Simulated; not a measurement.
**LiMnP2O7: paramagnetic NMR shifts**

How far does Mn shift the 7Li, 31P and 17O resonances of LiMnP2O7 at 320 K?

Main program and level: unnamed code; DFT, PBEsol+U, plane-wave PAW, default files (PAW set soft_2), collinear spin, scalar-relativistic.

## Step 1: The structure

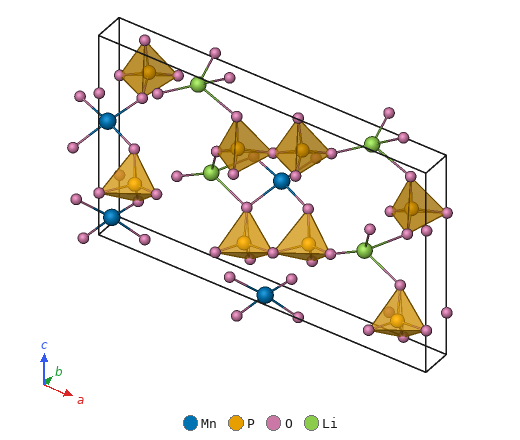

The starting structure, seen slightly off an axis (manganese blue, phosphorus orange, oxygen pink, lithium green). This picture shows the conventional cell, with its axes. Bonds to atoms that aren't drawn are left out. Some periodic images of atoms are drawn too.

The cell is a computed entry of the Materials Project; it need not be the form that is stable at ambient conditions. The atoms were relaxed beforehand at this level of theory at fixed cell, with all moments parallel.

## Step 2: All moments parallel

With all Mn moments parallel, the spin density at each nucleus is that of the fully magnetised paramagnet. A Hubbard U holds the open shell closer to the ion than the plain functional does, which changes how much spin reaches the ligands.

input.yaml

```yaml
crystal:
  lattice:
    - [7.761013, -2.48928, 0.0]
    - [7.761013, 2.48928, 0.0]
    - [-3.191488, 0.0, 8.171263]
  atoms:
    - { symbol: Mn, position: [0.6001131008, 0.405801127, 0.535626846], spin: 4.0 }
    - { symbol: Mn, position: [0.405801127, 0.6001131008, 0.035626846], spin: 4.0 }
    - { symbol: P, position: [0.9422328531, 0.259432641, 0.3083307472] }
    - { symbol: P, position: [0.259432641, 0.9422328531, 0.8083307472] }
    - { symbol: P, position: [0.0574787534, 0.74951405, 0.6789847223] }
    - { symbol: P, position: [0.74951405, 0.0574787534, 0.1789847223] }
    - { symbol: O, position: [0.1522649331, 0.6603936851, 0.850405006] }
    - { symbol: O, position: [0.6928492602, 0.4987178425, 0.1976909216] }
    - { symbol: O, position: [0.007147484, 0.9964164971, 0.2110543955] }
    - { symbol: O, position: [0.4987178425, 0.6928492602, 0.6976909216] }
    - { symbol: O, position: [0.4991563392, 0.3131224222, 0.0762773011] }
    - { symbol: O, position: [0.8509783235, 0.3366483763, 0.4725109916] }
    - { symbol: O, position: [0.7931561375, 0.8610807842, 0.5957736103] }
    - { symbol: O, position: [0.3366483763, 0.8509783235, 0.9725109916] }
    - { symbol: O, position: [0.9964164971, 0.007147484, 0.7110543955] }
    - { symbol: O, position: [0.1515822531, 0.2055846568, 0.8290336803] }
    - { symbol: O, position: [0.2055846568, 0.1515822531, 0.3290336803] }
    - { symbol: O, position: [0.8610807842, 0.7931561375, 0.0957736103] }
    - { symbol: O, position: [0.3131224222, 0.4991563392, 0.5762773011] }
    - { symbol: O, position: [0.6603936851, 0.1522649331, 0.350405006] }
    - { symbol: Li, position: [0.4770348096, 0.1090866704, 0.4400417782] }
    - { symbol: Li, position: [0.1090866704, 0.4770348096, 0.9400417782] }
magnetization:
  spin_polarized: true
kpoints:
  mp_grid: { grid: [5, 5, 3] }
scf:
  lower_state_search: "off"
  occupations: { method: fermi_dirac, width: 0.02 }
hamiltonian:
  xc: pbesol
  hubbard: [{ species: Mn, l: d, u_eff: 5 }]
output:
  efg:
    contact_densities: true
    quadrupole_moments_barn: { Mn: 0.33, O: -0.02558, Li: -0.0401 }
  forces: false
  write_density: true
  write_potential: true
  elf: true
  volumetric_format: npy
```

The run is started by

```
$ dft run input.yaml --threads 4 --pin off --max-ram 16384MiB --backend cpu --events-out ev --progress --plain --runs-dir out
```

Numbers of over 12 decimals in the logs are rounded to 6 here.

Output:

```text
[a pick of lines, long numbers rounded; other set-up, energy and force rows are left out]
Functional definition: PBEsol
Crystal: 22 atoms, lattice volume = 315.727 Å³
Basis set: ecut = 420 eV, 6155 PW (Γ)
Symmetry: 2 space group operations
Magnetic group: BNS 9.37 (UNI 44), of the structure as read, at distance tolerance 6.8e-5 Å
k-points: 24 of 75 (time reversal used)
Functional: x = pbesol(κ = 0.804, μ = 0.123457), c = pbesol(β = 0.046)
SCF iter   1: F=—  HF=-18988.648225 eV  |F-HF|=—  |Δ(HF+E_count)|=         —  Δρ=2.39e-1 (↑9.84e-2 ↓2.39e-1)  dr2=4.62e2  dr2_m=1.70e1  M=2.812 μB ∫|m|=4.194 μB  β_m=0.30  ethr=3.10e-3  ⟨swp⟩=7.1  Hψ=21340  notcnv=0  defer=151
preconditioner: auto → none  [metal: Δε(μ)=0.003 eV  Ē_g=14.922 eV  σ=0.020 eV  W_gap=0.03  n_scr=64 (ndim 8)  ℏωp=22.9 eV  f_vac=0.152  D(μ)=29.70/eV (n_scr^D=378)  sad-step TF]
SCF iter   2: F=—  HF=-18971.234582 eV  |F-HF|=—  |Δ(HF+E_count)|=    1.74e1  Δρ=7.26e-2 (↑7.26e-2 ↓6.86e-2)  dr2=4.39e1  dr2_m=8.93e-1  M=8.000 μB ∫|m|=8.568 μB  β_m=0.30  ethr=3.10e-3  ⟨swp⟩=5.8  Hψ=13738  notcnv=0  defer=785
preconditioner: auto → Resta (q_TF=auto, 2.382 Å⁻¹)  ε∞=3.1  [insulator: Δε(μ)=1.937 eV  Ē_g=15.761 eV  σ=0.020 eV  W_gap=1.00  n_scr=64 (ndim 8)  ℏωp=22.9 eV  f_vac=0.142  D(μ)=0.00/eV (n_scr^D=0)  ε∞_Penn≈3.1]
SCF iter   3: F=—  HF=-18963.396871 eV  |F-HF|=—  |Δ(HF+E_count)|=    7.84e0  Δρ=4.15e-2 (↑3.48e-2 ↓4.15e-2)  dr2=1.22e1  dr2_m=5.34e-1  M=8.000 μB ∫|m|=8.725 μB  β_m=0.30  ethr=3.10e-3  ⟨swp⟩=3.9  Hψ=9419  notcnv=0  defer=951
SCF iter   4: F=—  HF=-18961.762144 eV  |F-HF|=—  |Δ(HF+E_count)|=    1.63e0  Δρ=2.24e-2 (↑1.78e-2 ↓2.24e-2)  dr2=2.18e0  dr2_m=4.73e-1  M=8.000 μB ∫|m|=8.918 μB  β_m=0.39  ethr=3.10e-3  ⟨swp⟩=3.5  Hψ=9255  notcnv=0  defer=932
SCF iter   5: F=—  HF=-18962.069359 eV  |F-HF|=—  |Δ(HF+E_count)|=   3.07e-1  Δρ=1.29e-2 (↑9.48e-3 ↓1.29e-2)  dr2=6.77e-1  dr2_m=1.42e-1  M=8.000 μB ∫|m|=8.934 μB  β_m=0.56  ethr=1.56e-3  ⟨swp⟩=3.1  Hψ=6143  notcnv=0  defer=890
SCF iter   6: F=—  HF=-18962.360912 eV  |F-HF|=—  |Δ(HF+E_count)|=   2.92e-1  Δρ=2.38e-3 (↑2.38e-3 ↓2.03e-3)  dr2=6.75e-2  dr2_m=1.55e-3  M=8.000 μB ∫|m|=8.929 μB  β_m=0.59  ethr=4.84e-4  ⟨swp⟩=3.5  Hψ=8258  notcnv=0  defer=890
SCF iter   7: F=—  HF=-18962.368913 eV  |F-HF|=—  |Δ(HF+E_count)|=   8.00e-3  Δρ=1.35e-3 (↑1.35e-3 ↓1.01e-3)  dr2=1.66e-2  dr2_m=8.63e-4  M=8.000 μB ∫|m|=8.919 μB  β_m=0.63  ethr=4.82e-5  ⟨swp⟩=3.1  Hψ=6981  notcnv=0  defer=890
SCF iter   8: F=—  HF=-18962.377905 eV  |F-HF|=—  |Δ(HF+E_count)|=   8.99e-3  Δρ=5.11e-4 (↑4.18e-4 ↓5.11e-4)  dr2=2.98e-3  dr2_m=1.60e-4  M=8.000 μB ∫|m|=8.908 μB  β_m=0.82  ethr=1.19e-5  ⟨swp⟩=2.9  Hψ=6953  notcnv=0  defer=894
SCF iter   9: F=—  HF=-18962.382646 eV  |F-HF|=—  |Δ(HF+E_count)|=   4.74e-3  Δρ=3.64e-4 (↑3.64e-4 ↓3.51e-4)  dr2=1.48e-3  dr2_m=5.88e-6  M=8.000 μB ∫|m|=8.900 μB  β_m=0.74  ethr=2.13e-6  ⟨swp⟩=2.9  Hψ=7255  notcnv=0  defer=899
SCF iter  10: F=—  HF=-18962.383136 eV  |F-HF|=—  |Δ(HF+E_count)|=   4.90e-4  Δρ=9.98e-5 (↑9.98e-5 ↓5.85e-5)  dr2=5.92e-5  dr2_m=3.65e-6  M=8.000 μB ∫|m|=8.893 μB  β_m=0.76  ethr=1.06e-6  ⟨swp⟩=2.3  Hψ=7056  notcnv=0  defer=899
SCF iter  11: F=—  HF=-18962.383081 eV  |F-HF|=—  |Δ(HF+E_count)|=   5.51e-5  Δρ=6.84e-5 (↑6.84e-5 ↓3.59e-5)  dr2=2.42e-5  dr2_m=1.85e-6  M=8.000 μB ∫|m|=8.892 μB  β_m=0.75  ethr=4.23e-8  ⟨swp⟩=2.8  Hψ=6985  notcnv=0  defer=899
SCF iter  12: F=—  HF=-18962.383085 eV  |F-HF|=—  |Δ(HF+E_count)|=   4.50e-6  Δρ=2.26e-5 (↑2.26e-5 ↓1.86e-5)  dr2=3.68e-6  dr2_m=1.77e-7  M=8.000 μB ∫|m|=8.892 μB  β_m=0.78  ethr=1.73e-8  ⟨swp⟩=2.1  Hψ=6992  notcnv=0  defer=899
SCF iter  13: F=—  HF=-18962.383090 eV  |F-HF|=—  |Δ(HF+E_count)|=   4.24e-6  Δρ=2.03e-5 (↑2.03e-5 ↓8.65e-6)  dr2=2.25e-6  dr2_m=1.21e-7  M=8.000 μB ∫|m|=8.891 μB  β_m=0.71  ethr=2.63e-9  ⟨swp⟩=2.6  Hψ=7259  notcnv=0  defer=899
SCF iter  14: F=-18962.383090 eV  HF=-18962.383090 eV  |F-HF|=3.74e-8  |Δ(HF+E_count)|=   2.45e-7  Δρ=3.18e-6 (↑1.89e-6 ↓3.18e-6)  dr2=7.22e-8  dr2_m=4.52e-9  M=8.000 μB ∫|m|=8.891 μB  ethr=7.14e-11  ⟨swp⟩=15.9  Hψ=30428  notcnv=0
SCF 1 converged in 14 iterations: F = -18962.383090 eV  dr2 = 7.22e-8
SCF converged after 14 iterations
Magnetization: 8.0000 μB (74.0000 up, 66.0000 down)
Absolute magnetization: 8.9149 μB (∫|ρ↑−ρ↓|, with the PAW one-centre terms)
Per-site moments (μB) at R_I (Å): [(3.343897, 0.771516), (3.343897, 0.771516), (0.00289942, 0.609581), (0.00289942, 0.609581), (0.0023217, 0.609634), (0.0023217, 0.609634), (-0.021820, 0.642324), (-0.013198, 0.635374), (0.019418, 0.680768), (-0.013198, 0.635374), (-0.017498, 0.642614), (-0.018964, 0.635874), (-0.016244, 0.609634), (-0.018964, 0.635874), (0.019418, 0.680768), (-0.024115, 0.609581), (-0.024115, 0.609581), (-0.016244, 0.609634), (-0.017498, 0.642614), (-0.021820, 0.642324), (-4.764112534689777e-5, 0.767009), (-4.764112534670588e-5, 0.767009)]
Free energy (F): -18962.383090 eV
Fermi energy:    2.707773 eV
--- PAW observables at the nuclei: V_zz in 10²¹ V/m², potentials from the cell's mean, atoms counted from 1 ---
  atom   1  Mn V_zz =    +6.435250   η = 0.2847   by run symmetry: allowed   C_q = +51.3492 MHz
[...]
atom   4  P  V_zz =    +6.631081   η = 0.7339   by run symmetry: allowed
            electrostatic potential = -1486.470260 V   contact ρ = 15950.036555 e/Å³   contact ρ_s (e/Å³): all electrons +0.242435, valence +0.236669
  atom   5  P  V_zz =    -5.726142   η = 0.9546   by run symmetry: allowed
            electrostatic potential = -1486.180689 V   contact ρ = 15950.231870 e/Å³   contact ρ_s (e/Å³): all electrons +0.196068, valence +0.191620
  atom   6  P  V_zz =    -5.726142   η = 0.9546   by run symmetry: allowed
            electrostatic potential = -1486.180689 V   contact ρ = 15950.231870 e/Å³   contact ρ_s (e/Å³): all electrons +0.196068, valence +0.191620
  atom   7  O  V_zz =   +10.053486   η = 0.5898   by run symmetry: allowed   C_q = -6.2183 MHz
            electrostatic potential = -616.915452 V   contact ρ = 2142.398563 e/Å³   contact ρ_s (e/Å³): all electrons -0.055818, valence -0.098886
  atom   8  O  V_zz =   +10.732445   η = 0.3027   by run symmetry: allowed   C_q = -6.6382 MHz
            electrostatic potential = -617.356235 V   contact ρ = 2142.723566 e/Å³   contact ρ_s (e/Å³): all electrons -0.062430, valence -0.086387
  atom   9  O  V_zz =   -10.758672   η = 0.9586   by run symmetry: allowed   C_q = +6.6545 MHz
            electrostatic potential = -616.016402 V   contact ρ = 2142.687723 e/Å³   contact ρ_s (e/Å³): all electrons +0.327112, valence +0.356619
  atom  10  O  V_zz =   +10.732445   η = 0.3027   by run symmetry: allowed   C_q = -6.6382 MHz
            electrostatic potential = -617.356235 V   contact ρ = 2142.723566 e/Å³   contact ρ_s (e/Å³): all electrons -0.062430, valence -0.086387
  atom  11  O  V_zz =   +10.191189   η = 0.5217   by run symmetry: allowed   C_q = -6.3035 MHz
            electrostatic potential = -616.947289 V   contact ρ = 2142.309499 e/Å³   contact ρ_s (e/Å³): all electrons -0.058718, valence -0.092411
  atom  12  O  V_zz =   +10.396107   η = 0.4381   by run symmetry: allowed   C_q = -6.4302 MHz
            electrostatic potential = -617.343026 V   contact ρ = 2142.939648 e/Å³   contact ρ_s (e/Å³): all electrons -0.023372, valence -0.061736
  atom  13  O  V_zz =    +7.820941   η = 0.1929   by run symmetry: allowed   C_q = -4.8374 MHz
            electrostatic potential = -618.214682 V   contact ρ = 2143.573445 e/Å³   contact ρ_s (e/Å³): all electrons +0.000351, valence -0.035614
  atom  14  O  V_zz =   +10.396107   η = 0.4381   by run symmetry: allowed   C_q = -6.4302 MHz
            electrostatic potential = -617.343026 V   contact ρ = 2142.939648 e/Å³   contact ρ_s (e/Å³): all electrons -0.023372, valence -0.061736
  atom  15  O  V_zz =   -10.758672   η = 0.9586   by run symmetry: allowed   C_q = +6.6545 MHz
            electrostatic potential = -616.016402 V   contact ρ = 2142.687723 e/Å³   contact ρ_s (e/Å³): all electrons +0.327112, valence +0.356619
  atom  16  O  V_zz =    +8.053743   η = 0.2343   by run symmetry: allowed   C_q = -4.9814 MHz
            electrostatic potential = -618.325533 V   contact ρ = 2143.260691 e/Å³   contact ρ_s (e/Å³): all electrons +0.014199, valence -0.039871
  atom  17  O  V_zz =    +8.053743   η = 0.2343   by run symmetry: allowed   C_q = -4.9814 MHz
            electrostatic potential = -618.325533 V   contact ρ = 2143.260691 e/Å³   contact ρ_s (e/Å³): all electrons +0.014199, valence -0.039871
  atom  18  O  V_zz =    +7.820941   η = 0.1929   by run symmetry: allowed   C_q = -4.8374 MHz
            electrostatic potential = -618.214682 V   contact ρ = 2143.573445 e/Å³   contact ρ_s (e/Å³): all electrons +0.000351, valence -0.035614
  atom  19  O  V_zz =   +10.191189   η = 0.5217   by run symmetry: allowed   C_q = -6.3035 MHz
            electrostatic potential = -616.947289 V   contact ρ = 2142.309499 e/Å³   contact ρ_s (e/Å³): all electrons -0.058718, valence -0.092411
  atom  20  O  V_zz =   +10.053486   η = 0.5898   by run symmetry: allowed   C_q = -6.2183 MHz
            electrostatic potential = -616.915452 V   contact ρ = 2142.398563 e/Å³   contact ρ_s (e/Å³): all electrons -0.055818, valence -0.098886
  atom  21  Li V_zz =    -0.234710   η = 0.5414   by run symmetry: allowed   C_q = +0.2276 MHz
            electrostatic potential = -166.170539 V   contact ρ = 92.940188 e/Å³   contact ρ_s (e/Å³): all electrons +0.002043, valence +0.001960
  atom  22  Li V_zz =    -0.234710   η = 0.5414   by run symmetry: allowed   C_q = +0.2276 MHz
            electrostatic potential = -166.170539 V   contact ρ = 92.940188 e/Å³   contact ρ_s (e/Å³): all electrons +0.002043, valence +0.001960
--- Band table (eV; the first three rows and the last of 48) ---
  k-point 0 ↑: bands = ["-79.4816", "-79.4816", "-48.3514", "-48.3514", "-48.3147", "-48.3145", "-48.2361", "-48.2361", "-39.8619", "-39.8619", "-19.1931", "-19.0795", "-17.7566", "-17.7188", "-16.6836", "-16.5563", "-16.4144", "-16.0590", "-15.8737", "-15.8019", "-15.5625", "-15.5481", "-15.3593", "-15.3527", "-7.1969", "-7.1515", "-6.6869", "-5.3355", "-5.0430", "-4.9489", "-4.7133", "-4.4800", "-4.3331", "-3.9628" [...]
  k-point 1 ↑: bands = ["-79.4816", "-79.4816", "-48.3514", "-48.3514", "-48.3146", "-48.3146", "-48.2361", "-48.2361", "-39.8619", "-39.8619", "-19.1660", "-19.1093", "-17.7474", "-17.7285", "-16.6676", "-16.6166", "-16.2938", "-16.1275", "-15.8608", "-15.8275", "-15.5544", "-15.5483", "-15.3585", "-15.3552", "-7.1839", "-7.1595", "-6.4803", "-5.9231", "-4.9250", "-4.8151", "-4.5029", "-4.4422", "-4.2074", "-4.1058" [...]
  k-point 2 ↑: bands = ["-79.4816", "-79.4816", "-48.3514", "-48.3514", "-48.3147", "-48.3145", "-48.2362", "-48.2361", "-39.8619", "-39.8619", "-19.1744", "-19.0808", "-17.7481", "-17.7103", "-16.7055", "-16.5473", "-16.4130", "-16.0670", "-15.8685", "-15.8080", "-15.5905", "-15.5443", "-15.3835", "-15.3516", "-7.2169", "-7.1515", "-6.6430", "-5.3261", "-5.0890", "-5.0112", "-4.6125", "-4.4397", "-4.3244", "-3.9697" [...]
  k-point 23 ↓: bands = ["-75.1565", "-75.1565", "-44.3108", "-44.3108", "-44.2758", "-44.2757", "-43.5936", "-43.5936", "-39.8616", "-39.8616", "-19.1250", "-19.0826", "-17.7444", "-17.7112", "-16.6378", "-16.5832", "-16.2650", "-16.1282", "-15.8451", "-15.7998", "-15.5923", "-15.5733", "-15.4041", "-15.3848", "-7.1478", "-7.0959", "-6.0212", "-5.5177", "-4.5668", "-4.4690", "-4.0490", "-3.6879", "-3.6245", "-3.6013 [...]
Occupation matrices written to <dir>
```

Elapsed: 96 s, on 4 threads of Arm Neoverse V1, shared host; peak memory 1.8 GiB.

The cell holds 8.00 μB on 2 Mn, so S = 2.00. The contact field is B = (2μ₀/3) μB ρ_s, 7.769 T for 1 e/Å³, and A_iso = γB/(2πS) sums over all ions. The valence part leaves out the polarisation of the shells that the files keep in the core (H has none; for Li and Na most or all inner electrons count as valence):

```tsv
site	atom	atoms in cell	links to Mn	field (T)	valence part (T)	A_iso (MHz)
Li	21	2	1 Mn through links of 96° (2)	0.0159	0.0152	0.131
P(1)	3	2	3 Mn through links of 119° (1) and 135 to 137° (2)	1.88	1.84	16.2
P(2)	5	2	3 Mn through links of 119° (1) and 132 to 134° (2)	1.52	1.49	13.1
O(1)	7	2	bonded to 1 Mn at 1.93 Å	-0.434	-0.768	1.25
O(2)	8	2	bonded to 1 Mn at 1.88 Å	-0.485	-0.671	1.40
O(3)	9	2	bonded to 1 Mn at 2.51 Å	2.54	2.77	-7.34
O(4)	11	2	bonded to 1 Mn at 1.92 Å	-0.456	-0.718	1.32
O(5)	12	2	bonded to 1 Mn at 1.87 Å	-0.182	-0.480	0.524
O(6)	13	2	no Mn within 3.2 Å	0.00273	-0.277	-0.00788
O(7)	16	2	no Mn within 3.2 Å	0.110	-0.310	-0.318
```

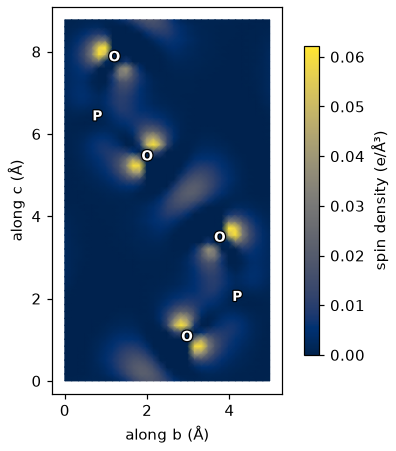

Spin density in the bc plane of the conventional cell at fractional x = 0.094, with atoms of P and O within 0.2 Å of it. The map starts off the cell's origin, so that atoms lie inside it.

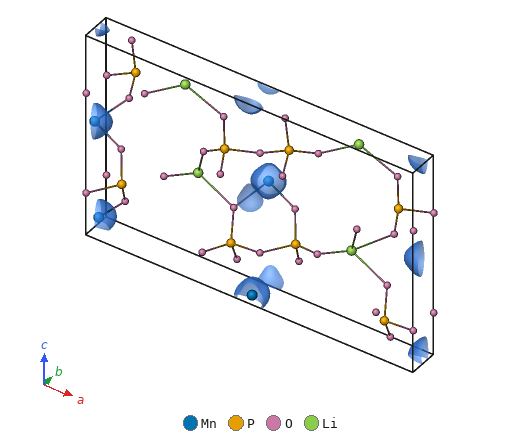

Surface of spin density = 0.44 e/Å³, which holds about 70 % of the integral of its size. Bonds to atoms that aren't drawn are left out.

## Step 3: Spin flips

Above the ordering point the moments are not free: their couplings set the Weiss constant, which scales every shift. Reversing one ion measures these couplings, and shows at once how much of each shift that ion sends.

Changes to input.yaml since step 2:

```diff
@@ -6,4 +6,4 @@
   atoms:
-    - { symbol: Mn, position: [0.6001131008, 0.405801127, 0.535626846], spin: 4.0 }
-    - { symbol: Mn, position: [0.405801127, 0.6001131008, 0.035626846], spin: 4.0 }
+    - { symbol: Mn, position: [0.6001131008, 0.405801127, 0.535626846], spin: -3.3 }
+    - { symbol: Mn, position: [0.405801127, 0.6001131008, 0.035626846], spin: 3.3 }
     - { symbol: P, position: [0.9422328531, 0.259432641, 0.3083307472] }
@@ -43,5 +43 @@
   forces: false
-  write_density: true
-  write_potential: true
-  elf: true
-  volumetric_format: npy
```

Output:

```text
[a pick of lines, long numbers rounded; other set-up, energy and force rows are left out]
[...]
atom   1  Mn V_zz =    +6.424547   η = 0.2861   by run symmetry: allowed   C_q = +51.2638 MHz
[...]
atom   2  Mn V_zz =    +6.424539   η = 0.2861   by run symmetry: allowed   C_q = +51.2637 MHz
[...]
atom   3  P  V_zz =    +6.631158   η = 0.7348   by run symmetry: allowed
[...]
atom   4  P  V_zz =    +6.631158   η = 0.7348   by run symmetry: allowed
[...]
atom   5  P  V_zz =    -5.727136   η = 0.9543   by run symmetry: allowed
[...]
atom   6  P  V_zz =    -5.727136   η = 0.9543   by run symmetry: allowed
[...]
atom   7  O  V_zz =   +10.038769   η = 0.5926   by run symmetry: allowed   C_q = -6.2092 MHz
[...]
atom   8  O  V_zz =   +10.708558   η = 0.3010   by run symmetry: allowed   C_q = -6.6235 MHz
[...]
atom   9  O  V_zz =   -10.756606   η = 0.9578   by run symmetry: allowed   C_q = +6.6532 MHz
[...]
atom  12  O  V_zz =   +10.385890   η = 0.4393   by run symmetry: allowed   C_q = -6.4239 MHz
[...]
atom  13  O  V_zz =    +7.810691   η = 0.1825   by run symmetry: allowed   C_q = -4.8311 MHz
[...]
atom  14  O  V_zz =   +10.385891   η = 0.4393   by run symmetry: allowed   C_q = -6.4239 MHz
[...]
atom  15  O  V_zz =   -10.756606   η = 0.9578   by run symmetry: allowed   C_q = +6.6532 MHz
[...]
atom  16  O  V_zz =    +8.038264   η = 0.2206   by run symmetry: allowed   C_q = -4.9718 MHz
[...]
atom  17  O  V_zz =    +8.038263   η = 0.2206   by run symmetry: allowed   C_q = -4.9718 MHz
[...]
atom  18  O  V_zz =    +7.810691   η = 0.1825   by run symmetry: allowed   C_q = -4.8311 MHz
[...]
atom  19  O  V_zz =   +10.176652   η = 0.5213   by run symmetry: allowed   C_q = -6.2945 MHz
[...]
atom  20  O  V_zz =   +10.038769   η = 0.5926   by run symmetry: allowed   C_q = -6.2092 MHz
[...]
atom  21  Li V_zz =    -0.234889   η = 0.5406   by run symmetry: allowed   C_q = +0.2278 MHz
[...]
atom  22  Li V_zz =    -0.234889   η = 0.5406   by run symmetry: allowed   C_q = +0.2278 MHz
[...]
Occupation matrices written to <dir>
```

It took 2 min on 4 threads; peak memory 2.4 GiB; 7.9 min of CPU time.

(Continued in part 2 of 2.)

[Logs are printed without paths, hosts, clocks, repeated set-up lines and the standing remarks that a program may print on its own settings, such as how far it seeks lower states.]

[Hosts, paths, dates, database ids (printed as entryN), source tags and the programs' standing remarks are cut or masked in the printed files.]
